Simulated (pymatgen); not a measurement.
# Ba₆Na₂Mn₂Ru₂O₁₇ seen with X-rays and with neutrons

Ba₆Na₂Mn₂Ru₂O₁₇, hexagonal, space group P6₃/mmc (No. 194), with a = 5.832 Å and c = 29.531 Å. The two patterns below are simulations from the same structure, for Co Kα radiation (1.7903 Å) and neutrons of 2.0775 Å (without magnetic scattering). The axis d doesn’t depend on the wavelength, so lines of the same planes stand at the same place.

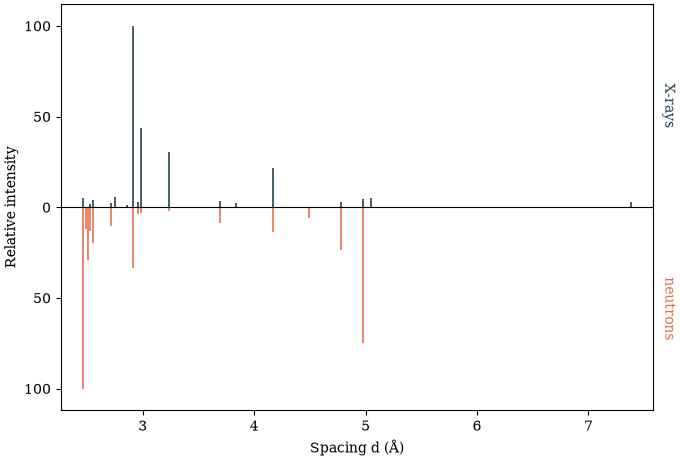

In the range that both cover, (110) (d = 2.916 Å) is the strongest line with X-rays and (0 0 12) (d = 2.461 Å) with neutrons. (0 0 12) goes from 5 % with X-rays to 100 % with neutrons. (110) goes from 100 % with X-rays to 34 % with neutrons. X-rays scatter from electrons, so Ba with 56 of them outweighs O with 8, and the atoms' scattering falls off towards small d. Neutrons scatter from nuclei, without such a fall-off, and with scattering lengths that have nothing to do with the number of electrons: 5.1 fm for Ba, 7.0 fm for Ru, −3.7 fm for Mn, 3.6 fm for Na and 5.8 fm for O. The negative sign of Mn means a phase opposite to that of the other nuclei. Both patterns are scaled to their strongest line in the range shown; lines under about 1 % are missing.

Wall times of the underlying runs (pymatgen, Ba6Na2Mn2Ru2O17), all on 1 thread of Arm Neoverse V2, shared host:

| run | wall time |
| --- | --- |
| X-ray powder pattern | 1.2 s |
| neutron powder pattern | 1.2 s |
